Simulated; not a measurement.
# MoSe₂: the dielectric function

MoSe₂, hexagonal, space group P6₃/mmc (No. 194); a = 3.288 Å and c = 12.900 Å. The run used PBE, from independent transitions between the bands, on a mesh of 9 × 9 × 2 k-points with the bands interpolated in between, with Gaussian lines of 0.17 eV full width.

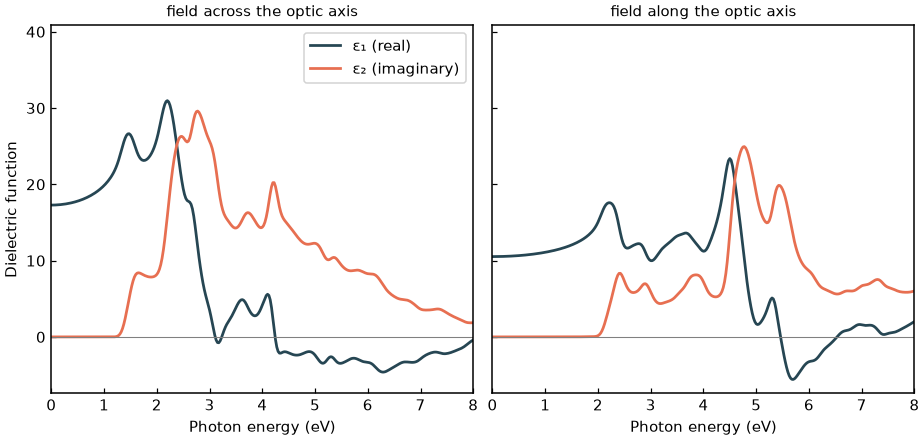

The curve of ε₁ starts from ε∞ = 17.28 with the field across the optic axis, which gives a refractive index of 4.16 for light well below the gap. ε₂ is largest at 2.8 eV, where it reaches 29.6, with further clear peaks at 3.7 and 4.2 eV. ε₁ first turns negative at 3.1 eV. With the field along the optic axis, ε₁ starts from 10.53 (an index of 3.24). ε₂ is largest at 4.8 eV, where it reaches 24.9, with further clear peaks at 2.4, 3.9 and 5.4 eV. ε₁ is negative from 5.5 to 6.5 eV; at normal incidence a surface reflects 33 to 57 % of that light. The smallest vertical gap is 1.38 eV; what little ε₂ shows below it comes from the line width.

Local fields are left out. The smallest gap of all, 0.89 eV, is indirect; the weak absorption that sets in there needs phonons and is missing here. PBE as a rule gives too small gaps, so direct absorption probably starts at a higher energy in the real crystal.

Unless a measurement is named, the values are calculated.

Measured cost: 2.7 min on 4 threads of Intel Xeon at 2.50GHz (Skylake/Cascade Lake), shared host (SCF, optical response and bands, PBE, MoSe2, 6 atoms, k-mesh 8×8×2, cutoff 420 eV, dense mesh 9×9×2).
